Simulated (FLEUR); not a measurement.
**MnHO2 monolayer: cost and accuracy of the functional**

One start of MnHO2 monolayer is run at each set of the functional.

Main program and level: FLEUR MaX-R8.1; several functionals, all with U = 4.9 eV, J = 0.9 eV on Mn d; all-electron FLAPW film, Dirac cores, scalar-relativistic bands.

## 1. The structure

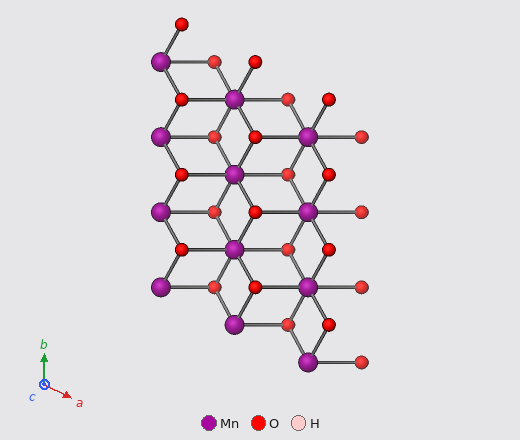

The starting structure, seen from above (manganese purple, oxygen red, hydrogen pink). 3×4×1 cells are drawn.

The cell holds 4 atoms: 1 Mn, 2 O and 1 H. Its edges and angles: a = 3.177 Å, b = 2.888 Å, c = 18.055 Å, α = 90.0°, β = 90.0°, γ = 117.0°. It derives from MnHO2. One layer cut from the bulk crystal, unrelaxed. Vacuum lies along c.

Structure file:

```xyz
4
Lattice="3.1768 0.0000 0.0000 -1.3128 2.5725 0.0000 0.0000 0.0000 18.0546" Properties=species:S:1:pos:R:3
Mn    0.1353    0.0690    9.6028
O     1.9650    1.0028    8.5320
O     0.1917    1.7191   10.5546
H     2.0317    1.0368    7.5000
```

## 2. Set 1 (LDA (VWN)), start ferro +

Each set takes another functional on the same cell and mesh.

inpgen writes inp.xml from crystal.txt; cutoffs, mixing, functional, smearing and local orbitals are then set in the file. The k list default-1 (kpts.xml, not shown) is a Γ-centred 8×8×1 mesh; where the ranks do not divide the number of points, some are split in two of half the weight.

inp.xml

```
<?xml version="1.0" encoding="UTF-8" standalone="no"?>
<fleurInput fleurInputVersion="0.39">
   <comment>
      MnHO2
   </comment>
   <calculationSetup>
      <cutoffs Kmax="4.4" Gmax="13.2" GmaxXC="13.2" numbands="0"/>
      <scfLoop itmax="130" minDistance="0.0001" maxIterBroyd="15" imix="Anderson" alpha="0.03" precondParam="0.0" spinf="2.0" sdNocoIR="T"/>
      <coreElectrons ctail="T" frcor="F" kcrel="0" coretail_lmax="0"/>
      <xcFunctional name="vwn" relativisticCorrections="F"/>
      <magnetism jspins="2"/>
      <soc l_soc="F" theta="0.0" phi="0.0" spav="F"/>
      <expertModes spex="0" secvar="F"/>
      <geometryOptimization l_f="F" forcealpha="1.0" forcemix="BFGS" epsdisp="0.00001" epsforce="0.00001"/>
      <ldaU l_linMix="F" mixParam="0.05" spinf="1.0"/>
   </calculationSetup>
   <cell>
      <bzIntegration valenceElectrons="28.0" mode="hist" fermiSmearingEnergy="0.00183747">
         <kPointListSelection listName="default-1"/>
         <xi:include xmlns:xi="http://www.w3.org/2001/XInclude" href="kpts.xml"> </xi:include>
      </bzIntegration>
      <xi:include xmlns:xi="http://www.w3.org/2001/XInclude" href="sym.xml"> </xi:include>
      <filmLattice scale="1.0" dVac="8.67" dTilda="11.17">
         <bravaisMatrixFilm>
            <row-1>    6.0033762874361658     0.0000001227944036</row-1>
            <row-2>   -2.4808776688283016     4.8613299761059965</row-2>
         </bravaisMatrixFilm>
         <vacuumEnergyParameters vacuum="1" spinUp="-.25" spinDown="-.25"/>
         <vacuumEnergyParameters vacuum="2" spinUp="-.25" spinDown="-.25"/>
      </filmLattice>
   </cell>
   <atomSpecies>
      <species name="Manganese 4.501" element="Mn" atomicNumber="25">
         <mtSphere radius="2.37" gridPoints="783" logIncrement="0.016"/>
         <atomicCutoffs lmax="8" lnonsphr="6"/>
         <electronConfig flipSpins="F">
            <coreConfig>(1s1/2) (2s1/2) (2p1/2) (2p3/2)</coreConfig>
            <valenceConfig>(3s1/2) (3p1/2) (3p3/2) (4s1/2) (3d3/2) (3d5/2)</valenceConfig>
            <stateOccupation state="(3d3/2)" spinUp="1.7505" spinDown="0.2495"/>
            <stateOccupation state="(3d5/2)" spinUp="3.0" spinDown="0.0"/>
         </electronConfig>
         <energyParameters s="4" p="4" d="3" f="4"/>
         <ldaU l="2" U="4.9" J="0.9" l_amf="F"/>
         <lo type="SCLO" l="0" n="3" eDeriv="0"/>
         <lo type="SCLO" l="1" n="3" eDeriv="0"/>
      </species>
      <species name="Oxygen (O)" element="O" atomicNumber="8">
         <mtSphere radius="1.05" gridPoints="349" logIncrement="0.029"/>
         <atomicCutoffs lmax="6" lnonsphr="4"/>
         <electronConfig flipSpins="F">
            <coreConfig>(1s1/2)</coreConfig>
            <valenceConfig>(2s1/2) (2p1/2) (2p3/2)</valenceConfig>
            <stateOccupation state="(2p1/2)" spinUp="0.666667" spinDown="0.666667"/>
            <stateOccupation state="(2p3/2)" spinUp="1.333333" spinDown="1.333333"/>
         </electronConfig>
         <energyParameters s="2" p="2" d="3" f="4"/>
      </species>
      <species name="Hydrogen (H)" element="H" atomicNumber="1">
         <mtSphere radius="0.81" gridPoints="269" logIncrement="0.029"/>
         <atomicCutoffs lmax="6" lnonsphr="4"/>
         <electronConfig flipSpins="F">
            <coreConfig></coreConfig>
            <valenceConfig>(1s1/2)</valenceConfig>
            <stateOccupation state="(1s1/2)" spinUp="0.500000" spinDown="0.500000"/>
         </electronConfig>
         <energyParameters s="1" p="2" d="3" f="4"/>
      </species>
   </atomSpecies>
   <atomGroups>
      <atomGroup species="Manganese 4.501">
         <filmPos label="                   1">.0536830000 .0268415000 1.0875524108</filmPos>
         <force calculate="T" relaxXYZ="TTT"/>
      </atomGroup>
      <atomGroup species="Oxygen (O)">
         <filmPos label="                   2">-.2203760000 .3898120000 -.9359310369</filmPos>
         <force calculate="T" relaxXYZ="TTT"/>
      </atomGroup>
      <atomGroup species="Oxygen (O)">
         <filmPos label="                   3">.3364830000 -.3317585000 2.8861626643</filmPos>
         <force calculate="T" relaxXYZ="TTT"/>
      </atomGroup>
      <atomGroup species="Hydrogen (H)">
         <filmPos label="                   4">-.1939020000 .4030490000 -2.8861626643</filmPos>
         <force calculate="T" relaxXYZ="TTT"/>
      </atomGroup>
   </atomGroups>
   <output dos="F" band="F" slice="F">
      <bandDOS minEnergy="-.5*Htr" maxEnergy="0.5*Htr" sigma="0.015" storeEVData="T"/>
      <plotting iplot="0" polar="F">
         <plot TwoD="T" vec1="  1.0  0.0  0.0" vec2="  0.0  1.0  0.0" vec3="  0.0  0.0  1.0" zero="  0.0  0.0 -0.5" file="plot"/>
      </plotting>
      <moessbauerParams electricFieldGradient="F" isomerShift="F" coreHyperfine="F" valenceHyperfine="F"/>
   </output>
</fleurInput>
```

crystal.txt

```
MnHO2
&input film=T cartesian=F /
3.17684991983  0.00000006498  0.00000000000
-1.31282392540  2.57250503807  0.00000000000
0.00000000000  0.00000000000  1.00000000000
1.8897261246
1.0 1.0 1.0

4
25 0.05368300000  0.02684150000  1.08755241080 : 4.501
8 0.77962400000  0.38981200000  -0.93593103693
8 0.33648300000  0.66824150000  2.88616266430
1 0.80609800000  0.40304900000  -2.88616266430

&kpt div1=8 div2=8 div3=1 gamma=T /
```

Run with:

```
$ OMP_NUM_THREADS=1 inpgen -f crystal.txt > inpgen.log  # inp.xml is then edited as shown
$ OMP_NUM_THREADS=1 mpirun -n 4 fleur_MPI > fleur.log
```

Log:

```text
Welcome to FLEUR        (www.flapw.de)
      MaX-Release 8.1          (www.max-centre.eu)

 ========== k-point set info ==========
 Selected k-point list: default-1
 k-point list type: mesh
 0 x 0 x 0
 Number of k points: 24

 ------------Calculation Setup---------------------------
 Number of MPI-tasks      :            4
 Number of PE/node        :            4
 Number of OMP-threads    :            1
 k-points in parallel     :            4
 pe's per k-point         :            1
 No of k-point loops      :            6
 Eigenvalue solver        :       lapack
 Number of basis functions:          500
 Approximate size of matrices (H+S) per k-point:         0.007 GB
 --------------------------------------------------------
 no density matrix found ... skipping LDA+U
Nuclear radius smaller than smallest radial mesh point for atom type 4 -- skipping its core isomer shift
 Reset of history
 Iteration:     1   Distance:      27.30644789 me/bohr^3
Nuclear radius smaller than smallest radial mesh point for atom type 4 -- skipping its core isomer shift
 Iteration:     2   Distance:      26.79380285 me/bohr^3
Nuclear radius smaller than smallest radial mesh point for atom type 4 -- skipping its core isomer shift
 Iteration:     3   Distance:      24.84798573 me/bohr^3
Nuclear radius smaller than smallest radial mesh point for atom type 4 -- skipping its core isomer shift
 Iteration:     4   Distance:      16.20338397 me/bohr^3
Nuclear radius smaller than smallest radial mesh point for atom type 4 -- skipping its core isomer shift
 Iteration:     5   Distance:      19.07459754 me/bohr^3
Nuclear radius smaller than smallest radial mesh point for atom type 4 -- skipping its core isomer shift
 Iteration:     6   Distance:      16.85428285 me/bohr^3
Nuclear radius smaller than smallest radial mesh point for atom type 4 -- skipping its core isomer shift
 Iteration:     7   Distance:       9.69029238 me/bohr^3
Nuclear radius smaller than smallest radial mesh point for atom type 4 -- skipping its core isomer shift
 Iteration:     8   Distance:       9.89898484 me/bohr^3
Nuclear radius smaller than smallest radial mesh point for atom type 4 -- skipping its core isomer shift
 Iteration:     9   Distance:       5.91625012 me/bohr^3
Nuclear radius smaller than smallest radial mesh point for atom type 4 -- skipping its core isomer shift
 Iteration:    10   Distance:       5.30258562 me/bohr^3
Nuclear radius smaller than smallest radial mesh point for atom type 4 -- skipping its core isomer shift
[... 17 iterations left out ...]
 Iteration:    28   Distance:       0.00422182 me/bohr^3
Nuclear radius smaller than smallest radial mesh point for atom type 4 -- skipping its core isomer shift
 Iteration:    29   Distance:       0.00121182 me/bohr^3
Nuclear radius smaller than smallest radial mesh point for atom type 4 -- skipping its core isomer shift
 Iteration:    30   Distance:       0.00108559 me/bohr^3
Nuclear radius smaller than smallest radial mesh point for atom type 4 -- skipping its core isomer shift
 Iteration:    31   Distance:       0.00099016 me/bohr^3
Nuclear radius smaller than smallest radial mesh point for atom type 4 -- skipping its core isomer shift
 Iteration:    32   Distance:       0.00074356 me/bohr^3
Nuclear radius smaller than smallest radial mesh point for atom type 4 -- skipping its core isomer shift
 Iteration:    33   Distance:       0.00048564 me/bohr^3
Nuclear radius smaller than smallest radial mesh point for atom type 4 -- skipping its core isomer shift
 Iteration:    34   Distance:       0.00043778 me/bohr^3
Nuclear radius smaller than smallest radial mesh point for atom type 4 -- skipping its core isomer shift
 Iteration:    35   Distance:       0.00026644 me/bohr^3
Nuclear radius smaller than smallest radial mesh point for atom type 4 -- skipping its core isomer shift
 Iteration:    36   Distance:       0.00021701 me/bohr^3
Nuclear radius smaller than smallest radial mesh point for atom type 4 -- skipping its core isomer shift
 Iteration:    37   Distance:       0.00008793 me/bohr^3

 ********************************************************************
 Run finished successfully
 Stop message:
   all done
 ********************************************************************

--- out.xml (last complete iteration) ---
<iteration numberForCurrentRun="   37" overallNumber="   37">
         [... left out ...]
         <bandgap value="0.0613433458" units="eV"/>
         <sumValenceSingleParticleEnergies value="-30.3600735865" units="Htr"/>
         <FermiEnergy value="-0.2920212449" units="Htr"/>
         <valenceDensity>
            <mtCharges spin="1">
               <mtCharge atomType="1" total="8.8502510" s="1.1887103" p="3.2335625" d="4.3362452" f="0.0645927"/>
               <mtCharge atomType="2" total="1.4667899" s="0.4677157" p="0.9974446" d="0.0014828" f="0.0001270"/>
               <mtCharge atomType="3" total="1.4433296" s="0.4743766" p="0.9678273" d="0.0010274" f="0.0000791"/>
               <mtCharge atomType="4" total="0.1591319" s="0.1467532" p="0.0105860" d="0.0014939" f="0.0002618"/>
            </mtCharges>
            <mtCharges spin="2">
               <mtCharge atomType="1" total="5.0666364" s="1.1497300" p="3.2106393" d="0.6170982" f="0.0616648"/>
               <mtCharge atomType="2" total="1.4465248" s="0.4605117" p="0.9848980" d="0.0010057" f="0.0000931"/>
               <mtCharge atomType="3" total="1.4328022" s="0.4701059" p="0.9620147" d="0.0006290" f="0.0000384"/>
               <mtCharge atomType="4" total="0.1550260" s="0.1429146" p="0.0103461" d="0.0014713" f="0.0002577"/>
            </mtCharges>
            <spinDependentCharge spin="1" total="15.9905234" interstitial="3.8983494" mtSpheres="11.9195024" vacuum1="0.1398225" vacuum2="0.0328491"/>
            <spinDependentCharge spin="2" total="12.0094784" interstitial="3.7544994" mtSpheres="8.1009895" vacuum1="0.1320221" vacuum2="0.0219674"/>
            <totalCharge value="28.0000017800"/>
         </valenceDensity>
         [... left out ...]
         <magneticMomentsInMTSpheres units="muBohr">
            <globalMagMoment atomType="1" vec="0.00000   0.00000   3.78361"/>
            <localMagMoment atomType="1" vec="0.00000   0.00000   3.78361"/>
            <globalMagMoment atomType="2" vec="0.00000   0.00000   0.02027"/>
            <localMagMoment atomType="2" vec="0.00000   0.00000   0.02027"/>
            <globalMagMoment atomType="3" vec="0.00000   0.00000   0.01053"/>
            <localMagMoment atomType="3" vec="0.00000   0.00000   0.01053"/>
            <globalMagMoment atomType="4" vec="0.00000   0.00000   0.00411"/>
            <localMagMoment atomType="4" vec="0.00000   0.00000   0.00411"/>
         </magneticMomentsInMTSpheres>
         [... left out ...]
         <totalEnergy value="    -1306.4414680945" units="Htr">
            <sumOfEigenvalues value="     -771.3306678704">
               <coreElectrons value="-740.9705942839"/>
               <valenceElectrons value="-30.3600735865"/>
            </sumOfEigenvalues>
            <densityCoulombPotentialIntegral value="-2002.0251191951"/>
            <densityEffectivePotentialIntegral value="-2089.9623272476"/>
            <chargeDenXCDenIntegral value="-66.5104457033"/>
            <FockExchangeEnergyValence value="0.0000000000"/>
            <FockExchangeEnergyCore value="0.0000000000"/>
         [... left out ...]
            <dftUCorrection value="-0.3013854283"/>
            <tkbTimesEntropy value="0.0001040918"/>
            <freeEnergy value="-1306.4415721863"/>
            <extrapolationTo0K value="-1306.4415201404"/>
         </totalEnergy>
         [... left out ...]
         <ldaUDensityMatrixConvergence>
            <distance spin="1" distance="0.000003"/>
            <distance spin="2" distance="0.000003"/>
         </ldaUDensityMatrixConvergence>
         <densityConvergence units="me/bohr^3">
            <chargeDensity spin="1" distance="0.0000612021"/>
            <chargeDensity spin="2" distance="0.0000538201"/>
            <overallChargeDensity distance="0.0000879350"/>
            <spinDensity distance="0.0000745119"/>
         </densityConvergence>
      </iteration>
```

Elapsed: 1.8 min, on 4 MPI ranks of Arm Neoverse V1, shared host; peak memory 0.56 GiB; 7.3 min of CPU time.

Spin moment in the muffin-tin sphere by atom:

| atom | spin moment in the muffin-tin sphere (μB) |
| --- | --- |
| Mn1 | 3.78 |
| O2 | 0.02 |
| O3 | 0.01 |
| H4 | 0.00 |

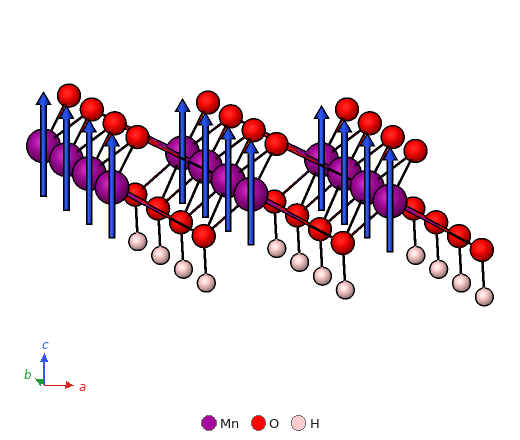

Spin moment in the muffin-tin sphere as arrows, the longest 3.78 μB. Up and down stand for the sign. Arrows give size and sign along the axis of quantisation, drawn up and down the page. 3×4×1 cells are drawn.

Read from the output:

```yaml
free_energy: -35550.0862 eV
program_s_band_gap_on_this_mesh_in_a_metal_only_a_level_spacing: 0.06134 eV
magnetization: 3.981 μB
final_state: ferromagnetic
```

After 37 cycles the largest moment stands at 3.78 μB.

## 3. Set 2 (PBE), start ferro +

Changes to inp.xml since step 2:

```diff
@@ -9,3 +9,3 @@
       <coreElectrons ctail="T" frcor="F" kcrel="0" coretail_lmax="0"/>
-      <xcFunctional name="vwn" relativisticCorrections="F"/>
+      <xcFunctional name="pbe" relativisticCorrections="F"/>
       <magnetism jspins="2"/>
```

crystal.txt is that of step 2.

Log:

```text
[banner, memory and clock lines left out]
Welcome to FLEUR        (www.flapw.de)
      MaX-Release 8.1          (www.max-centre.eu)

 ========== k-point set info ==========
 Selected k-point list: default-1
 k-point list type: mesh
 0 x 0 x 0
 Number of k points: 24

 [... set-up left out ...]
 no density matrix found ... skipping LDA+U
Nuclear radius smaller than smallest radial mesh point for atom type 4 -- skipping its core isomer shift
 Reset of history
 Iteration:     1   Distance:      27.76281019 me/bohr^3
Nuclear radius smaller than smallest radial mesh point for atom type 4 -- skipping its core isomer shift
 Iteration:     2   Distance:      27.19645510 me/bohr^3
Nuclear radius smaller than smallest radial mesh point for atom type 4 -- skipping its core isomer shift
 Iteration:     3   Distance:      25.22023850 me/bohr^3
Nuclear radius smaller than smallest radial mesh point for atom type 4 -- skipping its core isomer shift
 Iteration:     4   Distance:      16.09849837 me/bohr^3
Nuclear radius smaller than smallest radial mesh point for atom type 4 -- skipping its core isomer shift
 Iteration:     5   Distance:      18.70972743 me/bohr^3
Nuclear radius smaller than smallest radial mesh point for atom type 4 -- skipping its core isomer shift
 Iteration:     6   Distance:      16.84352073 me/bohr^3
Nuclear radius smaller than smallest radial mesh point for atom type 4 -- skipping its core isomer shift
 Iteration:     7   Distance:       8.80753864 me/bohr^3
Nuclear radius smaller than smallest radial mesh point for atom type 4 -- skipping its core isomer shift
 Iteration:     8   Distance:       9.13887486 me/bohr^3
[... lines left out ...]
[... 17 iterations left out ...]
[... lines left out ...]
[...]
Iteration:    36   Distance:       0.00021114 me/bohr^3
Nuclear radius smaller than smallest radial mesh point for atom type 4 -- skipping its core isomer shift
 Iteration:    37   Distance:       0.00006674 me/bohr^3

 ********************************************************************
 Run finished successfully
 Stop message:
   all done
 ********************************************************************

--- out.xml (last complete iteration) ---
<iteration numberForCurrentRun="   37" overallNumber="   37">
         [... left out ...]
         <bandgap value="0.0799601450" units="eV"/>
         <sumValenceSingleParticleEnergies value="-30.2336391267" units="Htr"/>
         <FermiEnergy value="-0.2808620214" units="Htr"/>
         [... left out ...]
         <magneticMomentsInMTSpheres units="muBohr">
            <globalMagMoment atomType="1" vec="0.00000   0.00000   3.80841"/>
            <globalMagMoment atomType="2" vec="0.00000   0.00000   0.02032"/>
            <globalMagMoment atomType="3" vec="0.00000   0.00000   0.00843"/>
            <globalMagMoment atomType="4" vec="0.00000   0.00000   0.00459"/>
         </magneticMomentsInMTSpheres>
         [... left out ...]
         <totalEnergy value="    -1309.4694717929" units="Htr">
            <sumOfEigenvalues value="     -773.0254412572">
               <coreElectrons value="-742.7918021304"/>
               <valenceElectrons value="-30.2336391267"/>
            </sumOfEigenvalues>
         [... left out ...]
            <freeEnergy value="-1309.4695647374"/>
            <extrapolationTo0K value="-1309.4695182651"/>
         </totalEnergy>
         [... left out ...]
         <ldaUDensityMatrixConvergence>
            <distance spin="1" distance="0.000004"/>
            <distance spin="2" distance="0.000002"/>
         </ldaUDensityMatrixConvergence>
         <densityConvergence units="me/bohr^3">
            <chargeDensity spin="1" distance="0.0000473541"/>
            <chargeDensity spin="2" distance="0.0000404151"/>
            <overallChargeDensity distance="0.0000667448"/>
            <spinDensity distance="0.0000574169"/>
         </densityConvergence>
      </iteration>
```

Wall time 2.1 min (4 MPI ranks); peak memory 0.6 GiB.

Spin moment in the muffin-tin sphere by atom:

| atom | spin moment in the muffin-tin sphere (μB) |
| --- | --- |
| Mn1 | 3.81 |
| O2 | 0.02 |
| O3 | 0.01 |
| H4 | 0.00 |

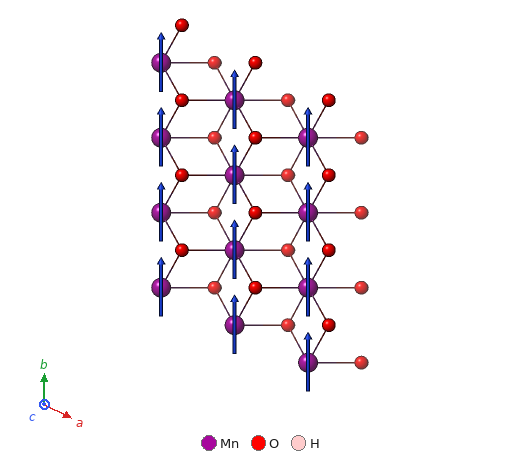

Spin moment in the muffin-tin sphere as arrows, the longest 3.81 μB. Up and down stand for the sign. Arrows give size and sign along the axis of quantisation, drawn up and down the page. 3×4×1 cells are drawn.

Numbers from this step:

- free energy: -35632.4821 eV
- program's band gap on this mesh (in a metal only a level spacing): 0.07996 eV
- magnetization: 3.982 μB
- final state: ferromagnetic

The largest moment moves by +0.02 μB from set 1, at 1.2 times its CPU time.

[end of part 1 of 2]

[Logs and program files are shortened in this print: banners, set-up blocks, solver, clock and traceback lines can be left out without a mark of their own.]

[Logs are printed without paths, hosts, clocks, repeated set-up lines and the standing remarks that a program may print on its own settings, such as how far it seeks lower states.]

[Hosts, paths, dates, database ids (printed as entryN), source tags and the programs' standing remarks are cut or masked in the printed files.]

[Where a cell is said to come from a database of computed structures, the database is the Materials Project.]
